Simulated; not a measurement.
# Field-gradient calculation, with input and output: Bi2Se3

Bi2Se3 (R-3m, 5 atoms in the cell), computed with DFT, r2SCAN, plane-wave PAW, default files, scalar-relativistic, no spin polarisation.

It belongs to a series of runs on one base structure; here: functional r2SCAN at the relaxed positions. Figures and captions count atoms from 1; the log counts them from 0 in places.

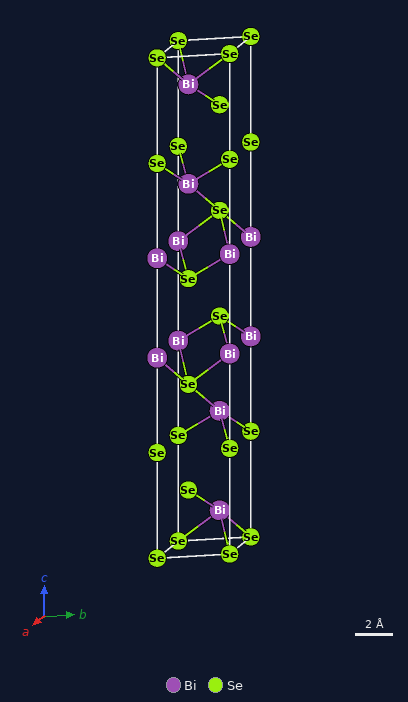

Figure 1. The input geometry (ball-and-stick view of the cell 3 times as large as that of the calculation, set on its symmetry axes, seen slightly off an axis).

**Results in brief**

| quantity | value |
| --- | --- |
| outcome | converged |
| space group (tolerance 0.01 Å) | R-3m (166) |
| electrons treated | 78 |
| free energy | −41258.5912 eV |
| Fermi energy | 9.181 eV |
| gap on the k-point mesh | 0.47 eV |
| pressure | 1.10 GPa |
| field gradient V_zz (10²¹ V/m²) | Bi 1.31, Bi 1.31, Se 7.32, Se −2.02, Se −2.02 |
| largest force (length of the vector) | 0.231 eV/Å |
| hardware | 1 thread of Arm Neoverse V2, 24 GiB of memory available, shared host |
| wall time | 78 s |
| peak memory | 1 GiB |

Warnings of the run: the field gradients leave out spin–orbit coupling. Spin–orbit coupling is left out, which matters for Bi.

**The input**
```yaml
crystal:
  lattice:
    - [2.0715, 1.1959810826, 9.5453333333]
    - [-2.0715, 1.1959810826, 9.5453333333]
    - [0.0, -2.3919621653, 9.5453333333]
  atoms:
    - { symbol: Bi, position: [0.4006088944, 0.4006088944, 0.4006088944] }
    - { symbol: Bi, position: [0.5993911056, 0.5993911056, 0.5993911056] }
    - { symbol: Se, position: [0.0, 0.0, 0.0] }
    - { symbol: Se, position: [0.2111543997, 0.2111543997, 0.2111543997] }
    - { symbol: Se, position: [0.7888456003, 0.7888456003, 0.7888456003] }
kpoints:
  mp_grid: { grid: [9, 9, 9] }
scf:
  occupations: { method: fermi_dirac, width: 0.01 }
hamiltonian:
  xc: r2scan
  pseudopotentials: { kind: paw }
output:
  forces: true
  stress: true
  populations: true
  efg: { quadrupole_moments_barn: { Bi: -0.516 }, contact_densities: true }
```

Launch command:
```bash
dft run input.yaml --threads 1 --pin off --max-ram 3072MiB --backend cpu --events-out ev --progress --plain --runs-dir out
```

**Log**
```
basis.fft_grid_basis auto: the FFT boxes are laid along the combinations [[1, 0, -1], [0, 1, -1], [0, 0, 1]] of the cell's own vectors, 4.143, 4.143 and 9.840 Å long. The dense box has 32×32×72 points. Along the cell's own vectors, as sized, it would have 72×72×72, 5.06 times as many. Of the 12 symmetry operations that the crystal satisfies within crystal.symmetry.tolerance (time reversal apart; of a slab, those that keep its plane) the dense box along the cell's own vectors carries 12, and the one as laid loses 8 of those. basis.fft_grid_basis: typed keeps the cell's own vectors: state it where this run's energies or levels are differenced outside the engine with another run's, or held beside a run that keeps those vectors.
Bi: output.efg is read without spin–orbit coupling, which moves field gradients at and beside such atoms by some per cent and up to a factor of two; PAW files take it under magnetization.noncollinear and magnetization.spin_orbit
Engine: dft, aarch64-unknown-linux-gnu
Pseudopotentials: kind: paw
Pseudopotential: Bi, paw, valence charge 15, recommended cutoff 500 eV (meta_gga), Bi.paw
Pseudopotential: Se, paw, valence charge 16, recommended cutoff 500 eV (meta_gga), Se.paw
Functional definition: r2SCAN
  parameter k0 = 0.174
  parameter k1 = 0.065
  parameter a1 = 4.9479
  exchange = r2scan_x(k0 = k0, k1 = k1, a1 = a1)
  correlation = r2scan_c
Crystal: 5 atoms, lattice volume = 141.890 Å³
Basis set: ecut = 500 eV, 3587 PW (Γ), FFT grids on a1−a3, a2−a3, a3, exchange–correlation on 128×128×288 points (64 copies of the dense FFT grid, shifted against one another)
Bands: 47, of which v1, the nominal top of the filled ones, is band 39 counted from 1 (38 counted from 0)
Symmetry: 12 space group operations
Space group: R-3m (ITA 166), of the structure as read, at distance tolerance 5.2e-5 Å
k-points: 85 of 729
Non-local potential: Bi, projectors of the file, l = 0: 2, l = 1: 2, l = 2: 2, l = 3: 2
Non-local potential: Se, projectors of the file, l = 0: 2, l = 1: 2, l = 2: 3, l = 3: 1
PAW form: soft (Blöchl's): semilocal exchange-correlation on the pseudo side does not see the compensation charge
PAW frozen core: Bi, regenerated for the run's functional (the file was generated under x = pbe(κ = 0.804, μ = 0.2195149727645171), c = pbe(β = 0.06672455060314922))
PAW frozen core: Se, regenerated for the run's functional (the file was generated under x = pbe(κ = 0.804, μ = 0.2195149727645171), c = pbe(β = 0.06672455060314922))
PAW one-centre angular grid: Bi, 590 points (default); XC on 160 Gauss nodes
PAW one-centre angular grid: Se, 590 points (default); XC on 160 Gauss nodes
Initial density: superposition of atomic densities (neutral atoms: chi_scale 0, normalization atom), corrected by the library's trained network
Initial wavefunctions: pseudopotential atomic-orbital guess
Functional: x = r2scan, c = r2scan; τ floored in thin density (d = 2e-4 eV/Å³)
SCF iter   1: F=—  HF=-41258.582984 eV  |F-HF|=—  |Δ(HF+E_count)|=         —  Δρ=4.63e-3  dr2=5.92e-2  dr2_τ=1.17e-2  ethr=1.77e-3  ⟨swp⟩=7.5  Hψ=16657  notcnv=0
preconditioner: auto → Resta (q_TF=auto, 2.469 Å⁻¹)  ε∞=3.8  [insulator: Δε(μ)=0.503 eV  Ē_g=9.899 eV  σ=0.010 eV  W_gap=1.00  n_scr=36 (ndim 8)  ℏωp=16.5 eV  f_vac=0.031  D(μ)=0.00/eV (n_scr^D=0)  ε∞_Penn≈3.8]
SCF iter   2: F=—  HF=-41258.590721 eV  |F-HF|=—  |Δ(HF+E_count)|=   7.74e-3  Δρ=2.24e-3  dr2=9.21e-3  dr2_τ=5.28e-4  ethr=7.60e-5  ⟨swp⟩=3.7  Hψ=8244  notcnv=0  defer=125
SCF iter   3: F=—  HF=-41258.590938 eV  |F-HF|=—  |Δ(HF+E_count)|=   2.17e-4  Δρ=1.11e-3  dr2=2.74e-3  dr2_τ=6.87e-5  ethr=1.18e-5  ⟨swp⟩=3.4  Hψ=6543  notcnv=0  defer=125
SCF iter   4: F=—  HF=-41258.591082 eV  |F-HF|=—  |Δ(HF+E_count)|=   1.44e-4  Δρ=3.45e-4  dr2=2.49e-4  dr2_τ=7.36e-6  ethr=3.51e-6  ⟨swp⟩=2.0  Hψ=5004  notcnv=0  defer=125
SCF iter   5: F=—  HF=-41258.591122 eV  |F-HF|=—  |Δ(HF+E_count)|=   3.97e-5  Δρ=1.42e-4  dr2=2.38e-5  dr2_τ=6.78e-7  ethr=3.20e-7  ⟨swp⟩=2.0  Hψ=6630  notcnv=0  defer=125
SCF iter   6: F=—  HF=-41258.591213 eV  |F-HF|=—  |Δ(HF+E_count)|=   9.16e-5  Δρ=2.58e-5  dr2=1.21e-6  dr2_τ=2.79e-8  ethr=3.05e-8  ⟨swp⟩=2.0  Hψ=6335  notcnv=0  defer=125
SCF iter   7: F=-41258.591214 eV  HF=-41258.591214 eV  |F-HF|=4.79e-8  |Δ(HF+E_count)|=   6.10e-7  Δρ=7.29e-6  dr2=8.96e-8  dr2_τ=5.23e-9  ethr=1.28e-10  ⟨swp⟩=9.8  Hψ=20082  notcnv=0
SCF 1 converged in 7 iterations: F = -41258.591214 eV  dr2 = 8.96e-8
  greatest PAW one-centre occupation: 1.000 electrons in one spin orbital (limit 2), on the Se atom at site 4 (counted from 0), in its partial waves of l = 2
SCF converged after 7 iterations
Free energy (F): -41258.591214 eV
Harris-Foulkes:  -41258.591214 eV  (|F-HF|=4.79e-8)
Internal energy: -41258.591214 eV  (E = F + TS)
E sigma→0 (E₀):  -41258.591214 eV
Fermi energy:    9.180660 eV
--- Per-component energies (eV) ---
  E_band       = -1400.303344
  E_kinetic    = 955.772389
  E_local      = -10346.288814  (includes V_loc(G=0)·N_el)
  E_nonlocal   = -659.176819
  E_hartree    = 4607.050855
  E_xc         = -578.139890
  E_vxc        = -631.714152  (∫ρ·V_xc dr)
  E_paw        = -27151.229627  (= ΣΔE_a)
  E_vpaw       = 30.014313  (= ΣTr[D̂ρ^β])
  E_aug_tail   = -0.001153  (compensation charges beyond the density's cutoff)
  E_vtau       = 36.993934  (kinetic-family band-sum trace: ∫τ·v_τ [+ j·A + Jᵃ·Aᵃ] dr)
  E_ewald      = -8083.034939
  E_core_change = -3.543216  (= ΣΔE_core)
  E_smearing   = -0.000000  (= −TS)
  E_closure    = -0.000000  (closes the sum)
  Σ components = -41258.591214   (vs F -41258.591214, Δ=0.00e0)
--- Forces (eV/Å), atoms counted from 1 ---
  atom   1  Bi     0.00000000    -0.00000000     0.12471911
  atom   2  Bi     0.00000000     0.00000000    -0.12471911
  atom   3  Se     0.00000000    -0.00000000     0.00000000
  atom   4  Se    -0.00000000    -0.00000000     0.23144332
  atom   5  Se     0.00000000     0.00000000    -0.23144332
  max |Σ_I F_I| component: 2.78e-17 eV/Å
--- Stress (GPa, compression-positive) ---
        1.073388       0.000000       0.000000
        0.000000       1.073388      -0.000000
        0.000000      -0.000000       1.157680
  P = ⅓ Tr σ = 1.1015 GPa (11.015 kbar)
--- PAW observables at the nuclei: V_zz in 10²¹ V/m², potentials from the cell's mean, atoms counted from 1 ---
  atom   1  Bi V_zz =    +1.314889   η = 0.0000   by run symmetry: allowed   C_q = -16.4056 MHz
            electrostatic potential = -17828.185485 V   contact ρ = 17899146.952757 e/Å³
  atom   2  Bi V_zz =    +1.314889   η = 0.0000   by run symmetry: allowed   C_q = -16.4056 MHz
            electrostatic potential = -17828.185485 V   contact ρ = 17899146.952757 e/Å³
  atom   3  Se V_zz =    +7.320687   η = 0.0000   by run symmetry: allowed
            electrostatic potential = -4712.727227 V   contact ρ = 262662.271013 e/Å³
  atom   4  Se V_zz =    -2.020406   η = 0.0000   by run symmetry: allowed
            electrostatic potential = -4712.599200 V   contact ρ = 262670.522481 e/Å³
  atom   5  Se V_zz =    -2.020406   η = 0.0000   by run symmetry: allowed
            electrostatic potential = -4712.599200 V   contact ρ = 262670.522481 e/Å³
--- Band table (eV; the first three rows and the last of 85) ---
  k-point 0: bands = ["-39.2924", "-39.2924", "-39.2919", "-39.2919", "-39.2863", "-39.2863", "-39.2859", "-39.2859", "-39.2827", "-39.2825", "-39.1915", "-39.1846", "-39.1846", "-39.1544", "-39.1544", "-15.0748", "-15.0748", "-15.0727", "-15.0727", "-15.0635", "-15.0609", "-15.0520", "-15.0520", "-15.0493", "-15.0493", "-6.1005", "-5.2880", "-4.4840", "-0.9027", "-0.0694", "6.6781", "6.6901", "6.8866", "6.8866", "6.9447", "6.9447", "7.5864", "7.5864", "8.9480", "9.4133", "10.4370", "10.4370", "11.2976", "11.8259", "11.8259", "15.1934", "16.3838"]
  k-point 1: bands = ["-39.2924", "-39.2924", "-39.2919", "-39.2919", "-39.2864", "-39.2863", "-39.2859", "-39.2858", "-39.2827", "-39.2825", "-39.1915", "-39.1846", "-39.1846", "-39.1544", "-39.1544", "-15.0767", "-15.0742", "-15.0718", "-15.0697", "-15.0617", "-15.0591", "-15.0539", "-15.0525", "-15.0510", "-15.0493", "-5.9834", "-5.1892", "-4.4130", "-0.9751", "-0.2053", "5.8448", "5.9648", "6.4583", "6.6622", "7.1071", "7.4120", "7.4321", "7.7856", "8.2898", "10.1760", "10.8304", "10.8606", "11.3444", "11.8069", "11.9398", "14.9084", "15.4319"]
  k-point 2: bands = ["-39.2923", "-39.2923", "-39.2919", "-39.2918", "-39.2864", "-39.2864", "-39.2859", "-39.2858", "-39.2827", "-39.2825", "-39.1915", "-39.1846", "-39.1846", "-39.1544", "-39.1543", "-15.0825", "-15.0790", "-15.0648", "-15.0627", "-15.0605", "-15.0563", "-15.0551", "-15.0527", "-15.0518", "-15.0489", "-5.6411", "-4.9140", "-4.2243", "-1.2428", "-0.5912", "4.9037", "5.2522", "5.7101", "5.9972", "6.5879", "7.2483", "7.5105", "7.7089", "8.3396", "10.4378", "10.9775", "11.2453", "11.7584", "12.0917", "13.0391", "14.0140", "15.4885"]
  k-point 84: bands = ["-39.2924", "-39.2924", "-39.2919", "-39.2919", "-39.2864", "-39.2863", "-39.2859", "-39.2858", "-39.2827", "-39.2825", "-39.1915", "-39.1846", "-39.1846", "-39.1544", "-39.1544", "-15.0767", "-15.0742", "-15.0718", "-15.0697", "-15.0616", "-15.0593", "-15.0540", "-15.0526", "-15.0509", "-15.0493", "-5.8235", "-5.5496", "-4.0994", "-1.3877", "0.1271", "5.8248", "6.0821", "6.6077", "6.7009", "6.7617", "6.8294", "7.6439", "8.1314", "8.5781", "10.0055", "10.4712", "10.7428", "11.5700", "11.8406", "12.1406", "15.1197", "15.4891"]
--- Löwdin populations: 5 sites ---
  site symbol       q [e]
     0     Bi     14.2885
     1     Bi     14.2885
     2     Se     16.5496
     3     Se     16.3433
     4     Se     16.3433
  spilling = 0.002395 (of n_electrons = 78.000000)
```

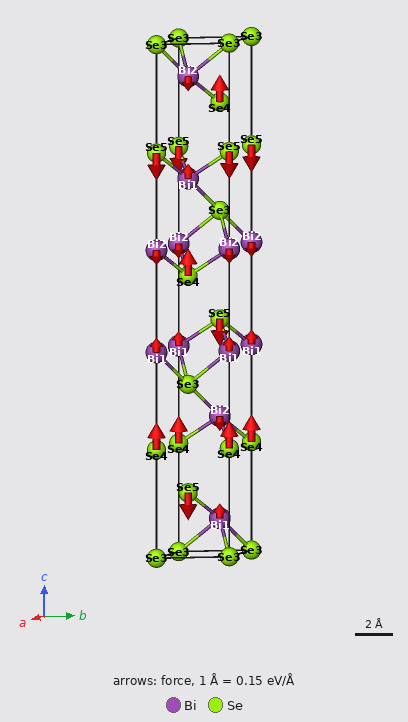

Figure 2. Forces on the atoms as red arrows (ball-and-stick view of the cell 3 times as large as that of the calculation, set on its symmetry axes, seen at an oblique angle; atoms are numbered from 1 in the order of the input). The largest act on Se4, Se5 (0.23 eV/Å); Bi1, Bi2 (0.12 eV/Å). The geometry is not a stationary point of this energy.

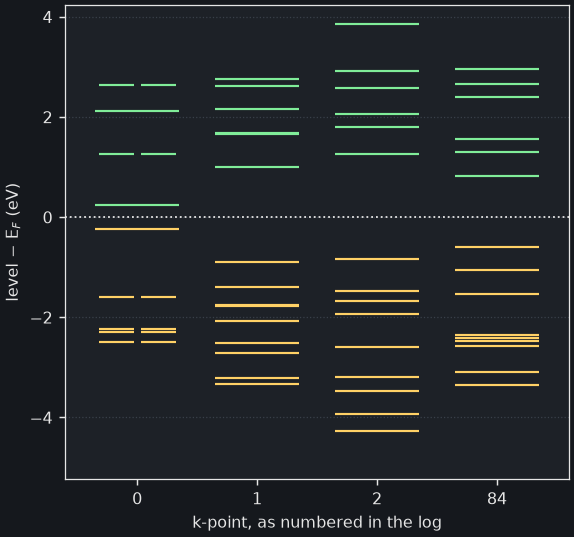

Figure 3. Kohn–Sham levels near the Fermi level (dotted) at the few k-points that the log prints; levels within 0.02 eV of each other stand side by side. Among these points the highest filled and lowest empty levels are 0.47 eV apart, which is the gap on the mesh.
